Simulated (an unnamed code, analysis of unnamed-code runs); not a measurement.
# Interstitial Mn in Si: charge-transition level, PBE

How near does this set-up come to the measured charge-transition level? Subject: interstitial Mn in Si. Set-up: PBE, 64-site cell, PBE lattice, 420 eV, k: the single point 1/4 1/4 1/4 then 2x2x2 shifted 0.5 0.5 0.5, symmetric start. The model is a cell of 64 host atoms with 1 Mn put in. The level is the Fermi energy at which two charge states have equal formation energy, after a correction for the images of the charge. Another start tests whether the structure found is the lowest.

**The experiment.** (+1/0) level below the conduction-band bottom: 0.42 eV, by DLTS (quoted in “Electronic structure of transition-atom impurities in semiconductors: Substitutional 3d impurities in silicon”, 1983, A. Zunger and U. Lindefelt, quoting earlier work (1981)).

Main program and level: unnamed code; plane-wave PAW DFT, PBE; relaxation of all atoms of a defect supercell.

### Step 1. Starting point

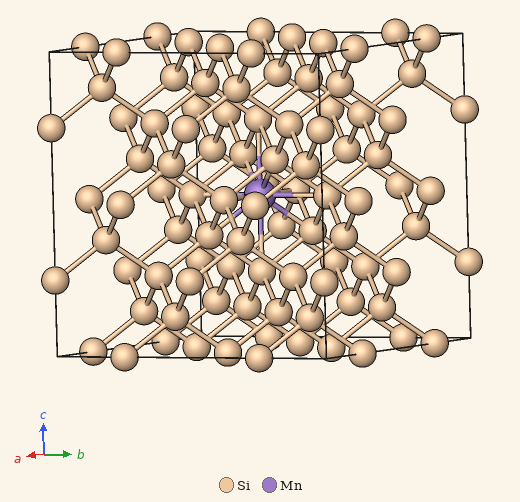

The starting structure, seen slightly off an axis (silicon light orange, manganese light purple). Some periodic images of atoms are drawn too.

The cell holds 65 atoms: 64 Si and 1 Mn. Cell: a = 10.940 Å, b = 10.940 Å, c = 10.940 Å, α = 90.0°, β = 90.0°, γ = 90.0°. It derives from Si (space group Fd-3m). Nearest the centre at fractional (0.625, 0.625, 0.125): Mn65 at 0.00 Å, Si49 at 2.37 Å, Si51 at 2.37 Å, Si50 at 2.37 Å, Si52 at 2.37 Å, Si61 at 2.73 Å, Si38 at 2.73 Å, Si23 at 2.73 Å. The cell carries charge +1.

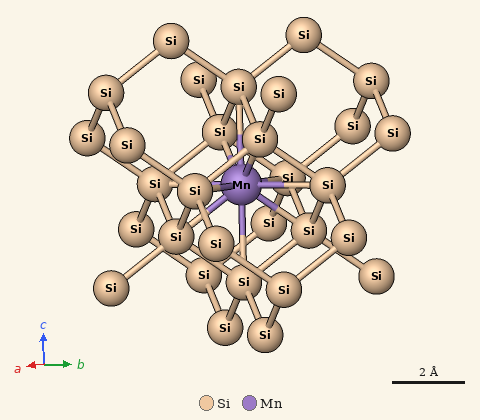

The atoms within 5 Å of the centre.

The host's primitive cell comes from a first run (plane-wave PAW DFT, PBE; relaxation of the host's cell and atoms): vectors of 3.868, 3.868 and 3.868 Å. That is 20.46 Å³ an atom, 2.2 % over the diffraction cell's volume. The supercell is built on it.

### Step 2. Relaxation, charge +1

Every later number rests on the structure around the defect, so the atoms are relaxed at the host's lattice first.

Input file relax0/input.yaml:

```yaml
relax:
  f_tol: 0.02
  max_steps: 80
  escape_saddle: false
crystal:
  lattice:
    - [10.93956648, 0.0, 0.0]
    - [0.0, 10.93956648, 0.0]
    - [0.0, 0.0, 10.93956648]
  atoms:
    - { symbol: Si, position: [0.0, 0.0, 0.25] }
    - { symbol: Si, position: [0.0, 0.25, 0.0] }
    - { symbol: Si, position: [0.25, 0.0, 0.0] }
    - { symbol: Si, position: [0.25, 0.25, 0.25] }
    - { symbol: Si, position: [0.125, 0.125, 0.375] }
    - { symbol: Si, position: [0.125, 0.375, 0.125] }
    - { symbol: Si, position: [0.375, 0.125, 0.125] }
    - { symbol: Si, position: [0.375, 0.375, 0.375] }
    - { symbol: Si, position: [0.0, 0.0, 0.75] }
    - { symbol: Si, position: [0.0, 0.25, 0.5] }
    - { symbol: Si, position: [0.25, 0.0, 0.5] }
    - { symbol: Si, position: [0.25, 0.25, 0.75] }
    - { symbol: Si, position: [0.125, 0.125, 0.875] }
    - { symbol: Si, position: [0.125, 0.375, 0.625] }
    - { symbol: Si, position: [0.375, 0.125, 0.625] }
    - { symbol: Si, position: [0.375, 0.375, 0.875] }
    - { symbol: Si, position: [0.0, 0.5, 0.25] }
    - { symbol: Si, position: [0.0, 0.75, 0.0] }
    - { symbol: Si, position: [0.25, 0.5, 0.0] }
    - { symbol: Si, position: [0.25, 0.75, 0.25] }
    - { symbol: Si, position: [0.125, 0.625, 0.375] }
    - { symbol: Si, position: [0.125, 0.875, 0.125] }
    - { symbol: Si, position: [0.375, 0.625, 0.125] }
    - { symbol: Si, position: [0.375, 0.875, 0.375] }
    - { symbol: Si, position: [0.0, 0.5, 0.75] }
    - { symbol: Si, position: [0.0, 0.75, 0.5] }
    - { symbol: Si, position: [0.25, 0.5, 0.5] }
    - { symbol: Si, position: [0.25, 0.75, 0.75] }
    - { symbol: Si, position: [0.125, 0.625, 0.875] }
    - { symbol: Si, position: [0.125, 0.875, 0.625] }
    - { symbol: Si, position: [0.375, 0.625, 0.625] }
    - { symbol: Si, position: [0.375, 0.875, 0.875] }
    - { symbol: Si, position: [0.5, 0.0, 0.25] }
    - { symbol: Si, position: [0.5, 0.25, 0.0] }
    - { symbol: Si, position: [0.75, 0.0, 0.0] }
    - { symbol: Si, position: [0.75, 0.25, 0.25] }
    - { symbol: Si, position: [0.625, 0.125, 0.375] }
    - { symbol: Si, position: [0.625, 0.375, 0.125] }
    - { symbol: Si, position: [0.875, 0.125, 0.125] }
    - { symbol: Si, position: [0.875, 0.375, 0.375] }
    - { symbol: Si, position: [0.5, 0.0, 0.75] }
    - { symbol: Si, position: [0.5, 0.25, 0.5] }
    - { symbol: Si, position: [0.75, 0.0, 0.5] }
    - { symbol: Si, position: [0.75, 0.25, 0.75] }
    - { symbol: Si, position: [0.625, 0.125, 0.875] }
    - { symbol: Si, position: [0.625, 0.375, 0.625] }
    - { symbol: Si, position: [0.875, 0.125, 0.625] }
    - { symbol: Si, position: [0.875, 0.375, 0.875] }
    - { symbol: Si, position: [0.5, 0.5, 0.25] }
    - { symbol: Si, position: [0.5, 0.75, 0.0] }
    - { symbol: Si, position: [0.75, 0.5, 0.0] }
    - { symbol: Si, position: [0.75, 0.75, 0.25] }
    - { symbol: Si, position: [0.625, 0.625, 0.375] }
    - { symbol: Si, position: [0.625, 0.875, 0.125] }
    - { symbol: Si, position: [0.875, 0.625, 0.125] }
    - { symbol: Si, position: [0.875, 0.875, 0.375] }
    - { symbol: Si, position: [0.5, 0.5, 0.75] }
    - { symbol: Si, position: [0.5, 0.75, 0.5] }
    - { symbol: Si, position: [0.75, 0.5, 0.5] }
    - { symbol: Si, position: [0.75, 0.75, 0.75] }
    - { symbol: Si, position: [0.625, 0.625, 0.875] }
    - { symbol: Si, position: [0.625, 0.875, 0.625] }
    - { symbol: Si, position: [0.875, 0.625, 0.625] }
    - { symbol: Si, position: [0.875, 0.875, 0.875] }
    - { symbol: Mn, position: [0.625, 0.625, 0.125], spin: 4.0 }
  host:
    repeats: [2, 2, 2]
    atoms:
      - { symbol: Si, position: [0.0, 0.0, 0.5] }
      - { symbol: Si, position: [0.0, 0.5, 0.0] }
      # ... 6 more atoms of the perfect host
total_charge: 1
basis:
  ecutwfc: 420
  xc_grid: 2
hamiltonian:
  xc: pbe
kpoints:
  mp_grid: { grid: [1, 1, 1], shift: [0.25, 0.25, 0.25] }
magnetization:
  spin_polarized: true
  initial_magnetization: 4
  spin_locking: { lock_magnetization: hard }
scf:
  occupations: { method: fermi_dirac, width: 0.01 }
  max_iter: 120
output:
  forces: true
  charged_corrections:
    epsilon: 12.98
    static_epsilon: 12.98
    defect_position: [0.625, 0.625, 0.125]
checkpoint:
  write: "../relax0.run"
  compress: false
  write_wavefunctions: true
  write_every: 100000
```

Launch:

```bash
$ dft run input.yaml --threads 2 --pin off --max-ram 4710MiB --backend cpu --events-out ev --progress --plain --runs-dir out
```

Numbers of over 12 decimals in the logs are rounded to 6 here.

Log:

```text
[... repeated set-up lines and file paths are left out, and long positions are rounded to six places ...]
Engine: dft, aarch64-unknown-linux-gnu
Pseudopotentials: kind: paw
Pseudopotential: Si, paw, valence charge 4, recommended cutoff 420 eV (normal), Si.paw
Pseudopotential: Mn, paw, valence charge 15, recommended cutoff 420 eV (normal), Mn.paw
Functional definition: PBE
  parameter kappa = 0.804
  parameter beta = 0.066725
  exchange = pbe_x(kappa = kappa, mu = beta*pi^2/3)
  correlation = pbe_c(beta = beta)
Crystal: 65 atoms, lattice volume = 1309.183 Å³
Basis set: ecut = 420 eV, 25677 PW (Γ), exchange–correlation on 150×150×150 points (8 copies of the dense FFT grid, shifted against one another)
Bands: 202, of which v1, the nominal top of the filled ones, is band 135 counted from 1 (134 counted from 0)
Symmetry: 6 space group operations
k-points: 1
Non-local potential: Si, projectors of the file, l = 0: 2, l = 1: 2, l = 2: 2
Non-local potential: Mn, projectors of the file, l = 0: 3, l = 1: 2, l = 2: 3, l = 3: 1
PAW form: soft (Blöchl's): semilocal exchange-correlation on the pseudo side does not see the compensation charge
PAW one-centre angular grid: Si, 110 points (default); XC on 64 Gauss nodes
PAW one-centre angular grid: Mn, 590 points (default); XC on 64 Gauss nodes
Initial density: superposition of atomic densities (chi_scale 0.1, normalization cell)
Starting moments: Σ|m| = 4 μB on 1 of 65 sites
Initial wavefunctions: pseudopotential atomic-orbital guess
Functional: x = pbe(κ = 0.804, μ = 0.219515), c = pbe(β = 0.066725)
SCF iter   1: F=—  HF=-44598.817485 eV  |F-HF|=—  |Δ(HF+E_count)|=         —  Δρ=2.31e-2 (↑2.25e-2 ↓2.31e-2)  dr2=2.62e1  dr2_m=1.02e-1  M=4.000 μB ∫|m|=4.529 μB  β_m=0.30  ethr=3.10e-3  ⟨swp⟩=6.5  Hψ=1843  notcnv=0  defer=79
preconditioner: auto → Resta (q_TF=auto, 2.097 Å⁻¹)  ε∞=5.4  [insulator: Δε(μ)=0.105 eV  Ē_g=7.883 eV  σ=0.010 eV  W_gap=0.99  n_scr=202 (ndim 8)  ℏωp=16.6 eV  f_vac=0.000  D(μ)=1.46/eV (n_scr^D=0)  ε∞_Penn≈5.4]
spin=Collinear: Resta preconditioning applied to the charge; magnetization (m = ρ↑ − ρ↓) channel mixes plain (no charge-response kernel on spin).
SCF iter   2: F=—  HF=-44597.391620 eV  |F-HF|=—  |Δ(HF+E_count)|=    1.43e0  Δρ=1.73e-2 (↑1.69e-2 ↓1.73e-2)  dr2=1.46e1  dr2_m=1.16e-1  M=4.000 μB ∫|m|=4.547 μB  β_m=0.65  ethr=3.10e-3  ⟨swp⟩=2.5  Hψ=483  notcnv=0  defer=118
SCF iter   3: F=—  HF=-44595.581701 eV  |F-HF|=—  |Δ(HF+E_count)|=    1.81e0  Δρ=8.04e-3 (↑7.25e-3 ↓8.04e-3)  dr2=3.33e0  dr2_m=1.22e-2  M=4.000 μB ∫|m|=4.534 μB  β_m=0.52  ethr=3.10e-3  ⟨swp⟩=2.0  Hψ=626  notcnv=0  defer=120
SCF iter   4: F=—  HF=-44595.307933 eV  |F-HF|=—  |Δ(HF+E_count)|=   2.74e-1  Δρ=3.33e-3 (↑3.33e-3 ↓1.85e-3)  dr2=1.05e-1  dr2_m=5.28e-2  M=4.000 μB ∫|m|=4.583 μB  β_m=0.76  ethr=1.23e-3  ⟨swp⟩=3.5  Hψ=703  notcnv=0  defer=120
SCF iter   5: F=—  HF=-44595.407520 eV  |F-HF|=—  |Δ(HF+E_count)|=         —  Δρ=1.68e-3 (↑1.68e-3 ↓8.49e-4)  dr2=1.77e-2  dr2_m=1.75e-2  M=4.000 μB ∫|m|=4.532 μB  β_m=0.76  ethr=3.89e-5  ⟨swp⟩=4.0  Hψ=763  notcnv=0  defer=119
SCF iter   6: F=—  HF=-44595.415306 eV  |F-HF|=—  |Δ(HF+E_count)|=   7.79e-3  Δρ=4.70e-4 (↑4.70e-4 ↓1.09e-4)  dr2=3.78e-3  dr2_m=6.74e-4  M=4.000 μB ∫|m|=4.521 μB  β_m=0.85  ethr=6.55e-6  ⟨swp⟩=2.5  Hψ=632  notcnv=0  defer=119
SCF iter   7: F=—  HF=-44595.415947 eV  |F-HF|=—  |Δ(HF+E_count)|=   6.41e-4  Δρ=5.01e-5 (↑3.09e-5 ↓5.01e-5)  dr2=3.56e-5  dr2_m=1.33e-5  M=4.000 μB ∫|m|=4.512 μB  β_m=0.93  ethr=1.40e-6  ⟨swp⟩=2.0  Hψ=688  notcnv=0  defer=119
SCF iter   8: F=—  HF=-44595.416036 eV  |F-HF|=—  |Δ(HF+E_count)|=   8.98e-5  Δρ=3.70e-5 (↑3.70e-5 ↓3.23e-5)  dr2=5.54e-5  dr2_m=5.40e-7  M=4.000 μB ∫|m|=4.509 μB  β_m=0.87  ethr=1.32e-8  ⟨swp⟩=2.5  Hψ=675  notcnv=0  defer=119
SCF iter   9: F=—  HF=-44595.416033 eV  |F-HF|=—  |Δ(HF+E_count)|=   3.58e-6  Δρ=4.48e-6 (↑4.48e-6 ↓4.30e-6)  dr2=7.06e-7  dr2_m=1.96e-7  M=4.000 μB ∫|m|=4.508 μB  β_m=0.84  ethr=1.32e-8  ⟨swp⟩=2.0  Hψ=674  notcnv=0  defer=119
SCF iter  10: F=-44595.416031 eV  HF=-44595.416033 eV  |F-HF|=2.46e-6  |Δ(HF+E_count)|=   2.39e-7  Δρ=6.25e-6 (↑5.45e-6 ↓6.25e-6)  dr2=2.74e-6  dr2_m=1.09e-8  M=4.000 μB ∫|m|=4.508 μB  ethr=2.61e-10  ⟨swp⟩=1.0  Hψ=1086  notcnv=0
SCF 1 converged in 10 iterations: F = -44595.416031 eV  dr2 = 2.74e-6
  greatest PAW one-centre occupation: 1.002 electrons in one spin orbital (limit 2), on the Mn atom at site 64 (counted from 0), in its partial waves of l = 1
relax step   1: F+E_penalty+E_count = -44595.41603063 eV  Δ(F+E_penalty+E_count) = +0.000e0 eV  max|allowed force component| = 7.168e-1 eV/Å  Δτ_max = 0.0000 Å  (10 SCF iters, dr2 threshold 1.00e-5 eV, accepted)
[... the SCF cycles and remarks between the steps are left out from here to the last step ...]
relax step   2: F+E_penalty+E_count = -44595.59388615 eV  Δ(F+E_penalty+E_count) = -1.779e-1 eV  max|allowed force component| = 2.722e-1 eV/Å  Δτ_max = 0.0614 Å  (8 SCF iters, dr2 threshold 3.21e-5 eV, accepted)
relax step   3: F+E_penalty+E_count = -44595.61401584 eV  Δ(F+E_penalty+E_count) = -2.013e-2 eV  max|allowed force component| = 1.815e-2 eV/Å  Δτ_max = 0.0325 Å  (8 SCF iters, dr2 threshold 4.63e-6 eV, accepted)
iter 1 solved again at ethr=3.59e-12 eV; its pass at ethr=3.10e-3 eV (dr2=9.69e-9 eV) is discarded
SCF iter   1: F=—  HF=-44595.614016 eV  |F-HF|=—  |Δ(HF+E_count)|=         —  Δρ=4.22e-7 (↑2.58e-7 ↓4.22e-7)  dr2=9.98e-9  dr2_m=3.26e-10  M=4.000 μB ∫|m|=4.565 μB  β_m=0.65  ethr=3.59e-12  ⟨swp⟩=2.0  Hψ=1128  notcnv=0  defer=119
SCF iter   2: F=-44595.614016 eV  HF=-44595.614016 eV  |F-HF|=8.08e-10  |Δ(HF+E_count)|=   4.82e-9  Δρ=3.57e-7 (↑3.57e-7 ↓3.19e-7)  dr2=3.11e-9  dr2_m=1.03e-9  M=4.000 μB ∫|m|=4.565 μB  ethr=3.59e-12  ⟨swp⟩=1.5  Hψ=1093  notcnv=0
SCF 4 converged in 2 iterations: F = -44595.614016 eV  dr2 = 3.11e-9
relax step   4: F+E_penalty+E_count = -44595.61401597 eV  Δ(F+E_penalty+E_count) = -1.371e-7 eV  max|allowed force component| = 1.819e-2 eV/Å  Δτ_max = 0.0000 Å  (2 SCF iters, accepted)
NSCF: frozen V_eff on 1 k-points
the band table was solved once a step of the walk had ended and its energy, with any forces and stress, was formed, with the checks that follow a solve (2044 applications of the Hamiltonian). They found nothing against the state; [...]
SCF converged after 2 iterations
Magnetization: 4.0000 μB (137.0000 up, 133.0000 down)
Absolute magnetization: 4.5697 μB (∫|ρ↑−ρ↓|, with the PAW one-centre terms)
Spin contamination: 0.1560 ħ² per cell (⟨S²⟩ above its minimum at these occupations)
Per-site moments (μB) at R_I (Å): [(0.00275793, 0.975268), (0.00670484, 0.974764), (0.00670484, 0.974764), [... 62 left out ...]
Free energy (F): -44595.614016 eV
Harris-Foulkes:  -44595.614016 eV  (|F-HF|=8.08e-10)
Internal energy: -44595.614016 eV  (E = F + TS)
E sigma→0 (E₀):  -44595.614016 eV
Entropy (-TS):   -0.000000 eV (-0.000 meV/atom)
Fermi energy:    6.490756 (↑ 6.510306, ↓ 6.490756) eV
--- Per-component energies (eV) ---
  E_band       = -68.419331
  E_kinetic    = 2865.745739
  E_local      = -5887.379577  (includes V_loc(G=0)·N_el)
  E_nonlocal   = 1899.214712
  E_hartree    = 2317.504624
  E_xc         = -3630.116834
  E_vxc        = -3116.924740  (∫ρ·V_xc dr)
  E_paw        = -34121.361944  (= ΣΔE_a)
  E_vpaw       = -464.082944  (= ΣTr[D̂ρ^β])
  E_aug_tail   = 0.000396  (compensation charges beyond the density's cutoff)
  E_ewald      = -8039.221132
  E_smearing   = -0.000000  (= −TS)
  E_closure    = -0.000000  (closes the sum)
  E_deformation_potential = 12.560219  (in the stress; not in F)
  Σ components = -44595.614016   (vs F -44595.614016, Δ=0.00e0)
--- Forces (eV/Å), atoms counted from 1 ---
  atom   1  Si     0.00519649     0.00519649     0.00201174
  atom   2  Si     0.00798646    -0.00874437    -0.00836448
  [... 20 atoms left out ...]
  atom  23  Si    -0.01556529     0.00123488     0.00123488
  [... 14 atoms left out ...]
  atom  38  Si     0.00123488    -0.01556529     0.00123488
  [... 10 atoms left out ...]
  atom  49  Si     0.01134505     0.01134505     0.01818864
  atom  50  Si     0.01134505     0.01818864     0.01134505
  atom  51  Si     0.01818864     0.01134505     0.01134505
  atom  52  Si    -0.00880528    -0.00880528    -0.00880528
  [... 1 atom left out ...]
  atom  54  Si    -0.00935916     0.00485084    -0.00935916
  atom  55  Si     0.00485084    -0.00935916    -0.00935916
  [... 5 atoms left out ...]
  atom  61  Si     0.00123488     0.00123488    -0.01556529
  [... 3 atoms left out ...]
  atom  65  Mn     0.00117344     0.00117344     0.00117344
  max |Σ_I F_I| component: 9.46e-7 eV/Å
--- Charged-cell corrections in eV (Makov–Payne, q = +1.000 e, ε = 12.980) ---
  F (periodic)     = -44595.614016  (uncorrected; the corrections below are reported, never added to it)
  E_corr1          = +0.143864  (monopole, q²α_M/2εL)
  F Makov-Payne    = -44595.470152  (F + E_corr1; no measured alignment; for a localised charge, not one spread in a band: unchecked)
  no potential alignment in this run, which stands beside a crystal: run the host's input off dft write-host-input, and read the two finished runs by dft place-levels (neither reads a slab, a wire or a sheet, whose cell leaves a vacuum)
--- Band table (eV) ---
  k-point 0 ↑: bands = ["-74.0741", "-43.0420", "-43.0420", "-42.5230", [... 194 left out ...] "10.2779", "10.2921", "10.4469", "10.4523"]
  k-point 0 ↓: bands = ["-70.8345", "-39.7404", "-39.7404", "-39.6070", [... 194 left out ...] "10.3374", "10.3374", "10.4723", "10.4774"]
--- Relaxed structure (4 steps of the walk, 4 accepted, 0 SCFs on fresh bases) ---
  F+E_penalty+E_count = -44595.61401597 eV   max|allowed force component| = 1.819e-2 eV/Å
  atoms:
    - { symbol: Si, position: [0.000169, 0.000169, 0.249301] }
    - { symbol: Si, position: [0.000682, 0.249332, 0.000707] }
    [... 20 atoms left out ...]
    - { symbol: Si, position: [0.376022, 0.624538, 0.124538] }
    [... 14 atoms left out ...]
    - { symbol: Si, position: [0.624538, 0.376022, 0.124538] }
    [... 10 atoms left out ...]
    - { symbol: Si, position: [0.496322, 0.496322, 0.256823] }
    - { symbol: Si, position: [0.496322, 0.756823, -0.003678] }
    - { symbol: Si, position: [0.756823, 0.496322, -0.003678] }
    - { symbol: Si, position: [0.751435, 0.751435, 0.251435] }
    [... 1 atom left out ...]
    - { symbol: Si, position: [0.624534, 0.878526, 0.124534] }
    - { symbol: Si, position: [0.878526, 0.624534, 0.124534] }
    [... 5 atoms left out ...]
    - { symbol: Si, position: [0.624538, 0.624538, 0.876022] }
    [... 3 atoms left out ...]
    - { symbol: Mn, position: [0.624503, 0.624503, 0.124503] }
```

Wall time 3 min (2 threads of Arm Neoverse V2, shared host); peak memory 2.8 GiB; 5.8 min of CPU time.

Relaxation path:

```csv
step,energy less that of the first step (eV),largest force component (eV/Å)
1,0.0000,0.7168
2,-0.1779,0.2722
3,-0.1980,0.0181
4,-0.1980,0.0182
```

Forces are held to the 6 operations that the run works with; a distortion that breaks them can't arise in this run.

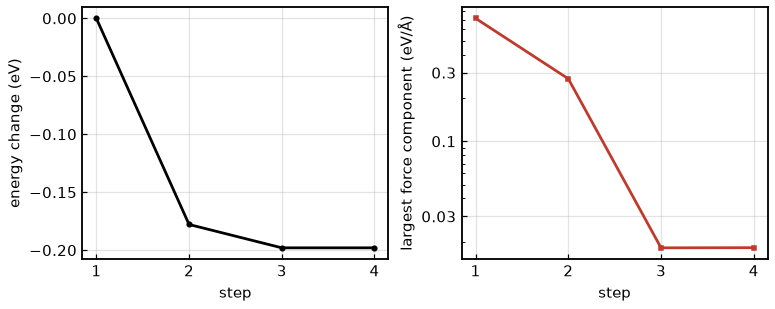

Energy and largest force along the relaxation.

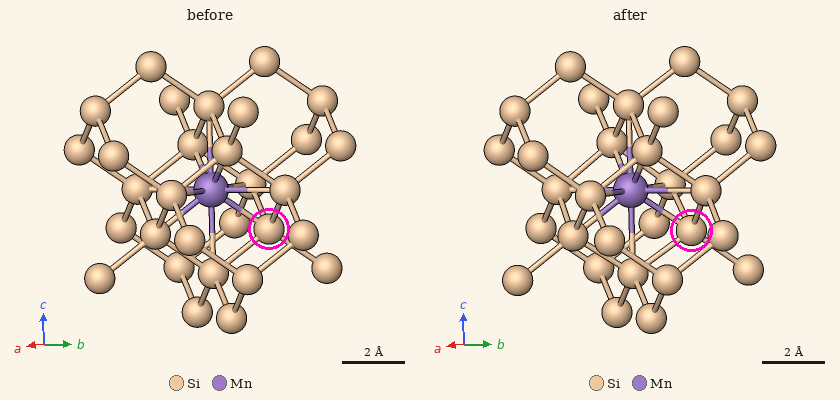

Before and after: the atoms that start within 5 Å of the centre. Si50, which moves most, is ringed if it is among them.

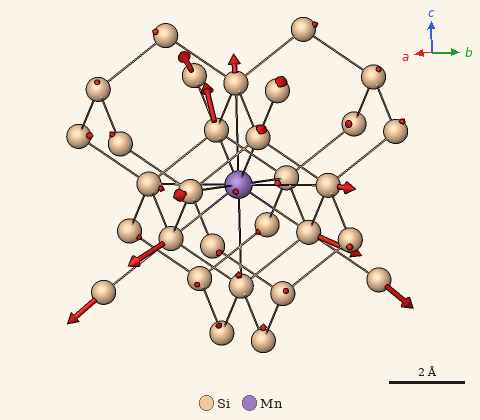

Displacements in the relaxation near the centre, exaggerated; the longest in the cell stands for 0.09 Å.

The atoms that moved most (Å):

```csv
atom,dx,dy,dz,length
Si50,-0.040,0.075,-0.040,0.094
Si51,0.075,-0.040,-0.040,0.094
Si49,-0.040,-0.040,0.075,0.094
Si32,-0.047,0.034,-0.047,0.075
Si48,0.034,-0.047,-0.047,0.075
Si8,-0.047,-0.047,0.034,0.075
Si53,-0.005,-0.005,0.039,0.039
Si55,0.039,-0.005,-0.005,0.039
```

Neighbours of Mn65 at the end:

```csv
atom,distance (Å)
Si52,2.405
Si49,2.455
Si50,2.455
Si51,2.455
Si23,2.718
Si61,2.718
Si38,2.718
Si55,2.779
Si54,2.779
Si53,2.779
```

This step gave:

| Property | Result |
| --- | --- |
| free energy | -44595.6140 eV |
| total moment | 4 μB |
| integral of the absolute spin density | 4.570 μB |
| spin contamination | 0.1560 |

The series, run alike:

```csv
run,outcome,energy less the first (eV),moment (μB),time
"relaxation, charge +1",converged,0.0000,4.00,3 min
"relaxation, charge 0",converged,6.6551,3.00,3.1 min
```

The relaxation ends 3.0 meV an atom lower, with a largest force component of 0.018 eV/Å.

(Continued in part 2 of 2.)

[Logs are printed without paths, hosts, clocks, repeated set-up lines and the standing remarks that a program may print on its own settings, such as how far it seeks lower states.]

[Hosts, paths, dates, database ids (printed as entryN), source tags and the programs' standing remarks are cut or masked in the printed files.]

[For some hosts the program warned that the k-mesh of the response run may be too coarse for force constants and the static dielectric constant; such warnings are not shown here.]
